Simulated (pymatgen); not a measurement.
# The Debye–Waller factor in a powder pattern: ZnCu₃H₆Cl₂O₆

ZnCu₃H₆Cl₂O₆, trigonal, space group P3̄m1 (No. 164); a = 6.356 Å and c = 5.745 Å (computed by DFT). The lines were computed for Cu Kα radiation (1.5418 Å) by kinematic theory, once with the atoms at rest and then with B factors that average 0.85 Å², 1.71 Å² and 3.42 Å². Each pattern is scaled to its strongest line; the right panel compares each line with its height for atoms at rest, relative to the line at the lowest angle.

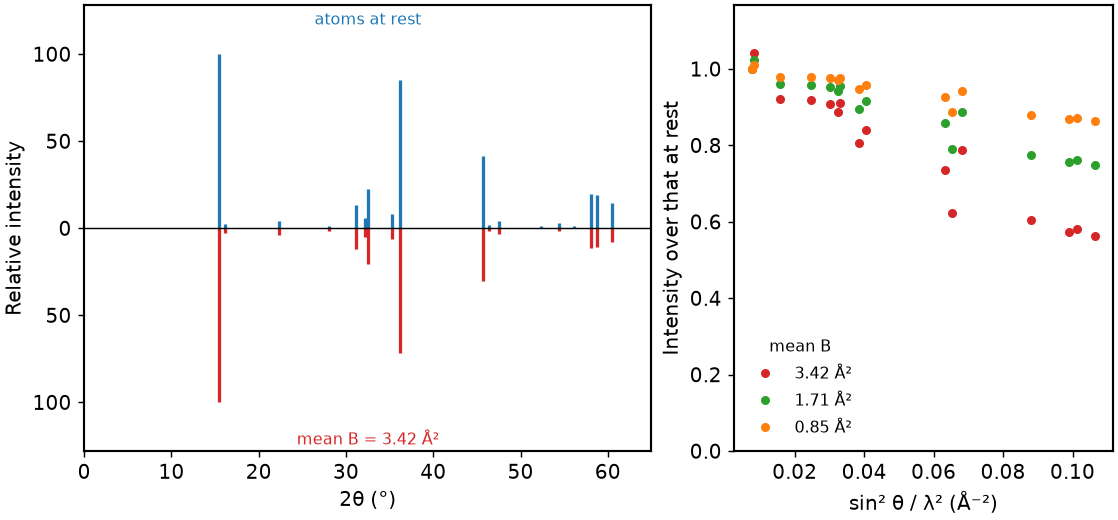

Thermal motion leaves every line where it is and weakens it by exp(−2B sin² θ/λ²), the more the higher the angle. (221) at 60.45°, the line at the highest angle that all runs share, keeps 56 % of its intensity when B averages 3.42 Å², measured against (001) at 15.42°. The formula with that mean B gives 51 %. The difference comes from the atoms' unlike B factors, which weigh differently in each line. The run says nothing on whether this crystal structure is the stable one.

Measured cost of the runs behind these results (pymatgen, X-ray powder pattern, ZnCu3H6Cl2O6): 4 runs, 1.2 to 1.4 s each, on 1 thread of Arm Neoverse V2, shared host.
